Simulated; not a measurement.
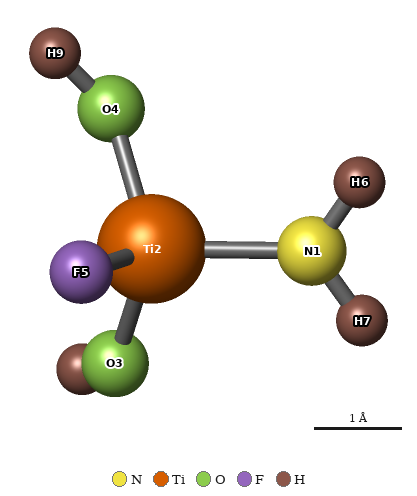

Figure 1. The input geometry (ball-and-stick view, seen at a tilt; atoms are numbered from 1 in the order of the input). Sticks mark near contacts. Bond lengths as drawn: F–Ti 1.78 Å, H–N 1.01 Å, H–O 0.96 Å, N–Ti 1.87 Å and O–Ti 1.79 Å.

## Molecular dynamics, with input and output: TiNH₄O₂F (part 1 of 2)

System: TiNH₄O₂F, SMILES [NH2][Ti]([OH])([OH])[F].
Method: RKS r2SCAN/def2-SVP.

The geometry comes from this level: PBE0-D4/def2-TZVP. Figures and captions count atoms from 1; the log counts them from 0 in places.

### Input file
```yaml
crystal:
  periodic: [false, false, false]
  atoms:
    - {symbol: N, position_ang: [-0.491710, 0.474962, -1.413810]}
    - {symbol: Ti, position_ang: [0.316225, 0.097633, 0.233105]}
    - {symbol: O, position_ang: [1.168004, -1.467068, 0.060239]}
    - {symbol: O, position_ang: [-0.956936, 0.116241, 1.490485]}
    - {symbol: F, position_ang: [1.497464, 1.354789, 0.659451]}
    - {symbol: H, position_ang: [-1.291322, 1.079734, -1.534172]}
    - {symbol: H, position_ang: [-0.192419, 0.091623, -2.298619]}
    - {symbol: H, position_ang: [1.085992, -2.339603, 0.444749]}
    - {symbol: H, position_ang: [-1.046799, 0.545290, 2.341670]}
basis:
  gaussian: {orbitals: def2-SVP}
hamiltonian: {xc: {name: r2SCAN}}
md: {timestep: 1 fs, n_steps: 50, ensemble: nvt_nose_hoover, temperature: 500, initial_velocities: maxwell_boltzmann, seed: 880}
```

Launched with:
```bash
dft run in.yaml --threads 4 --pin off --events-out ev --progress --plain --max-ram 10444MiB
```

### What the program printed
```
Functional definition: r2SCAN
  name "r2SCAN"
  cite "Furness, Kaplan, Ning, Perdew & Sun, J. Phys. Chem. Lett. 11, 8208 (2020) doi:10.1021/acs.jpclett.0c02405"
  cite "Furness, Kaplan, Ning, Perdew & Sun, J. Phys. Chem. Lett. 11, 9248 (2020) doi:10.1021/acs.jpclett.0c03077"
  parent r2scan
  parameter k0 = 0.174
  parameter k1 = 0.065
  parameter a1 = 4.9479
  exchange = r2scan_x(k0 = k0, k1 = k1, a1 = a1)
  correlation = r2scan_c
1218 factors; their error is unknown
mean field evaluation 1: about -31453.8216 eV, gradient 1.0e2 eV
mean field evaluation 2: about -31009.2806 eV, gradient 4.5e2 eV
mean field evaluation 4: about -31468.7460 eV, gradient 4.9e1 eV
mean field evaluation 8: about -31473.5026 eV, gradient 3.7e-1 eV
mean field evaluation 16: about -31473.4668 eV, gradient 1.1e-3 eV
mean field -31473.46675135 eV, -1156.6285696303 hartree, gradient 4.3e-5 eV, S^2 0.000000; 0 other end points of the search recorded, 0 dependent functions left out
the calculation of the forces begins
reference -31473.46679666 eV, -1156.6285712953 hartree; 29, 29 occupied and 78, 78 virtual orbitals, 1218 factors
md step     0: t =     0.00 fs  T =   500.0 K  F+E_penalty+E_count = -31473.46675135 eV  E_kin = 0.452410 eV  conserved = -31473.01434136 eV  (31 SCF iters)
these checks for a lower state are left out or cut short: starts, cluster_reference, orbital_swaps, neighbouring_geometries, increment
1218 factors; their error is unknown
mean field -31473.43535233 eV, -1156.6274157374 hartree, gradient 2.5e-5 eV, S^2 0.000000; 0 other end points of the search recorded, 0 dependent functions left out
the calculation of the forces begins
reference -31473.43539760 eV, -1156.6274174011 hartree; 29, 29 occupied and 78, 78 virtual orbitals, 1218 factors
md step     1: t =     1.00 fs  T =   470.3 K  F+E_penalty+E_count = -31473.43535233 eV  E_kin = 0.425550 eV  conserved = -31473.00980249 eV  (32 SCF iters)
[... from here on the SCF iterations and repeated set-up lines of each step are left out, up to the last step ...]
md step     2: t =     2.00 fs  T =   435.1 K  F+E_penalty+E_count = -31473.40014293 eV  E_kin = 0.393662 eV  conserved = -31473.00648734 eV  (32 SCF iters)
md step     3: t =     3.00 fs  T =   438.6 K  F+E_penalty+E_count = -31473.40713368 eV  E_kin = 0.396825 eV  conserved = -31473.01032930 eV  (32 SCF iters)
md step     4: t =     4.00 fs  T =   438.5 K  F+E_penalty+E_count = -31473.40926691 eV  E_kin = 0.396765 eV  conserved = -31473.01254813 eV  (31 SCF iters)
md step     5: t =     5.00 fs  T =   401.2 K  F+E_penalty+E_count = -31473.37356584 eV  E_kin = 0.363015 eV  conserved = -31473.01063023 eV  (32 SCF iters)
md step     6: t =     6.00 fs  T =   355.0 K  F+E_penalty+E_count = -31473.32828980 eV  E_kin = 0.321247 eV  conserved = -31473.00716575 eV  (32 SCF iters)
md step     7: t =     7.00 fs  T =   350.1 K  F+E_penalty+E_count = -31473.32356554 eV  E_kin = 0.316800 eV  conserved = -31473.00694834 eV  (31 SCF iters)
md step     8: t =     8.00 fs  T =   383.8 K  F+E_penalty+E_count = -31473.35873602 eV  E_kin = 0.347297 eV  conserved = -31473.01170269 eV  (32 SCF iters)
md step     9: t =     9.00 fs  T =   388.1 K  F+E_penalty+E_count = -31473.36497303 eV  E_kin = 0.351121 eV  conserved = -31473.01421676 eV  (32 SCF iters)
md step    10: t =    10.00 fs  T =   333.0 K  F+E_penalty+E_count = -31473.30997521 eV  E_kin = 0.301261 eV  conserved = -31473.00918977 eV  (32 SCF iters)
md step    11: t =    11.00 fs  T =   288.9 K  F+E_penalty+E_count = -31473.26631109 eV  E_kin = 0.261441 eV  conserved = -31473.00545895 eV  (32 SCF iters)
md step    12: t =    12.00 fs  T =   303.9 K  F+E_penalty+E_count = -31473.28489548 eV  E_kin = 0.274938 eV  conserved = -31473.01067800 eV  (33 SCF iters)
md step    13: t =    13.00 fs  T =   314.4 K  F+E_penalty+E_count = -31473.29744769 eV  E_kin = 0.284474 eV  conserved = -31473.01385220 eV  (34 SCF iters)
md step    14: t =    14.00 fs  T =   272.4 K  F+E_penalty+E_count = -31473.25591199 eV  E_kin = 0.246498 eV  conserved = -31473.01046398 eV  (34 SCF iters)
md step    15: t =    15.00 fs  T =   223.3 K  F+E_penalty+E_count = -31473.20702714 eV  E_kin = 0.202063 eV  conserved = -31473.00617871 eV  (33 SCF iters)
md step    16: t =    16.00 fs  T =   227.8 K  F+E_penalty+E_count = -31473.21193399 eV  E_kin = 0.206098 eV  conserved = -31473.00722341 eV  (33 SCF iters)
md step    17: t =    17.00 fs  T =   270.7 K  F+E_penalty+E_count = -31473.25519253 eV  E_kin = 0.244954 eV  conserved = -31473.01184179 eV  (34 SCF iters)
md step    18: t =    18.00 fs  T =   284.3 K  F+E_penalty+E_count = -31473.26890364 eV  E_kin = 0.257231 eV  conserved = -31473.01353901 eV  (33 SCF iters)
md step    19: t =    19.00 fs  T =   249.7 K  F+E_penalty+E_count = -31473.23227954 eV  E_kin = 0.225903 eV  conserved = -31473.00851855 eV  (32 SCF iters)
md step    20: t =    20.00 fs  T =   237.4 K  F+E_penalty+E_count = -31473.21791040 eV  E_kin = 0.214792 eV  conserved = -31473.00553341 eV  (33 SCF iters)
md step    21: t =    21.00 fs  T =   282.2 K  F+E_penalty+E_count = -31473.26429206 eV  E_kin = 0.255310 eV  conserved = -31473.01171492 eV  (33 SCF iters)
md step    22: t =    22.00 fs  T =   307.7 K  F+E_penalty+E_count = -31473.28955752 eV  E_kin = 0.278452 eV  conserved = -31473.01422156 eV  (32 SCF iters)
md step    23: t =    23.00 fs  T =   274.5 K  F+E_penalty+E_count = -31473.25449455 eV  E_kin = 0.248368 eV  conserved = -31473.00964308 eV  (33 SCF iters)
md step    24: t =    24.00 fs  T =   240.4 K  F+E_penalty+E_count = -31473.22016030 eV  E_kin = 0.217534 eV  conserved = -31473.00651862 eV  (34 SCF iters)
md step    25: t =    25.00 fs  T =   251.8 K  F+E_penalty+E_count = -31473.23203182 eV  E_kin = 0.227833 eV  conserved = -31473.00847435 eV  (34 SCF iters)
md step    26: t =    26.00 fs  T =   283.0 K  F+E_penalty+E_count = -31473.26288257 eV  E_kin = 0.256034 eV  conserved = -31473.01156472 eV  (33 SCF iters)
md step    27: t =    27.00 fs  T =   285.0 K  F+E_penalty+E_count = -31473.26518664 eV  E_kin = 0.257867 eV  conserved = -31473.01252836 eV  (32 SCF iters)
md step    28: t =    28.00 fs  T =   250.4 K  F+E_penalty+E_count = -31473.22936568 eV  E_kin = 0.226595 eV  conserved = -31473.00846499 eV  (32 SCF iters)
md step    29: t =    29.00 fs  T =   238.5 K  F+E_penalty+E_count = -31473.21551950 eV  E_kin = 0.215839 eV  conserved = -31473.00584270 eV  (33 SCF iters)
md step    30: t =    30.00 fs  T =   277.0 K  F+E_penalty+E_count = -31473.25561490 eV  E_kin = 0.250602 eV  conserved = -31473.01169345 eV  (31 SCF iters)
md step    31: t =    31.00 fs  T =   295.1 K  F+E_penalty+E_count = -31473.27342477 eV  E_kin = 0.267037 eV  conserved = -31473.01366780 eV  (32 SCF iters)
md step    32: t =    32.00 fs  T =   262.0 K  F+E_penalty+E_count = -31473.23849123 eV  E_kin = 0.237021 eV  conserved = -31473.00935714 eV  (32 SCF iters)
md step    33: t =    33.00 fs  T =   230.0 K  F+E_penalty+E_count = -31473.20718569 eV  E_kin = 0.208101 eV  conserved = -31473.00753064 eV  (33 SCF iters)
md step    34: t =    34.00 fs  T =   231.8 K  F+E_penalty+E_count = -31473.20925495 eV  E_kin = 0.209712 eV  conserved = -31473.00853745 eV  (33 SCF iters)
md step    35: t =    35.00 fs  T =   253.1 K  F+E_penalty+E_count = -31473.22991493 eV  E_kin = 0.229045 eV  conserved = -31473.01046630 eV  (33 SCF iters)
md step    36: t =    36.00 fs  T =   259.5 K  F+E_penalty+E_count = -31473.23722164 eV  E_kin = 0.234822 eV  conserved = -31473.01265672 eV  (32 SCF iters)
md step    37: t =    37.00 fs  T =   226.5 K  F+E_penalty+E_count = -31473.20426605 eV  E_kin = 0.204933 eV  conserved = -31473.01023961 eV  (33 SCF iters)
md step    38: t =    38.00 fs  T =   193.7 K  F+E_penalty+E_count = -31473.16996595 eV  E_kin = 0.175299 eV  conserved = -31473.00615852 eV  (33 SCF iters)
md step    39: t =    39.00 fs  T =   208.7 K  F+E_penalty+E_count = -31473.18678405 eV  E_kin = 0.188847 eV  conserved = -31473.01001291 eV  (32 SCF iters)
md step    40: t =    40.00 fs  T =   229.2 K  F+E_penalty+E_count = -31473.20699110 eV  E_kin = 0.207399 eV  conserved = -31473.01232888 eV  (32 SCF iters)
md step    41: t =    41.00 fs  T =   216.8 K  F+E_penalty+E_count = -31473.19290559 eV  E_kin = 0.196139 eV  conserved = -31473.01020065 eV  (33 SCF iters)
md step    42: t =    42.00 fs  T =   191.1 K  F+E_penalty+E_count = -31473.16771508 eV  E_kin = 0.172955 eV  conserved = -31473.00885507 eV  (32 SCF iters)
md step    43: t =    43.00 fs  T =   176.6 K  F+E_penalty+E_count = -31473.15296953 eV  E_kin = 0.159750 eV  conserved = -31473.00793360 eV  (33 SCF iters)
md step    44: t =    44.00 fs  T =   184.3 K  F+E_penalty+E_count = -31473.16048633 eV  E_kin = 0.166796 eV  conserved = -31473.00903530 eV  (33 SCF iters)
md step    45: t =    45.00 fs  T =   194.7 K  F+E_penalty+E_count = -31473.17228262 eV  E_kin = 0.176161 eV  conserved = -31473.01215363 eV  (33 SCF iters)
md step    46: t =    46.00 fs  T =   167.6 K  F+E_penalty+E_count = -31473.14686351 eV  E_kin = 0.151676 eV  conserved = -31473.01189765 eV  (33 SCF iters)
md step    47: t =    47.00 fs  T =   114.5 K  F+E_penalty+E_count = -31473.09355639 eV  E_kin = 0.103585 eV  conserved = -31473.00722923 eV  (32 SCF iters)
md step    48: t =    48.00 fs  T =    96.3 K  F+E_penalty+E_count = -31473.07672195 eV  E_kin = 0.087112 eV  conserved = -31473.00729221 eV  (32 SCF iters)
md step    49: t =    49.00 fs  T =   116.3 K  F+E_penalty+E_count = -31473.09806620 eV  E_kin = 0.105223 eV  conserved = -31473.01097236 eV  (33 SCF iters)
these checks for a lower state are left out or cut short: starts, cluster_reference, orbital_swaps, neighbouring_geometries, increment
1218 factors; their error is unknown
mean field -31473.10345120 eV, -1156.6152185957 hartree, gradient 2.5e-5 eV, S^2 0.000000; 0 other end points of the search recorded, 0 dependent functions left out
the calculation of the forces begins
reference -31473.10349596 eV, -1156.6152202407 hartree; 29, 29 occupied and 78, 78 virtual orbitals, 1218 factors
1218 factors; their error is unknown
mean field evaluation 416: about -31453.4440 eV, gradient 1.0e2 eV
mean field -31473.10345120 eV, -1156.6152185957 hartree, gradient 2.5e-5 eV, S^2 0.000000; 1 other end points of the search recorded, 0 dependent functions left out
the calculation of the forces begins
reference -31473.10349596 eV, -1156.6152202407 hartree; 29, 29 occupied and 78, 78 virtual orbitals, 1218 factors
md step    50: t =    50.00 fs  T =   121.8 K  F+E_penalty+E_count = -31473.10345120 eV  E_kin = 0.110169 eV  conserved = -31473.01192974 eV  (32 SCF iters)
```

Run time: the run behind this (9 atoms in its input) took 1.7 min of wall time on 4 threads of Arm Neoverse V2. The host was shared, and the program was a development build.
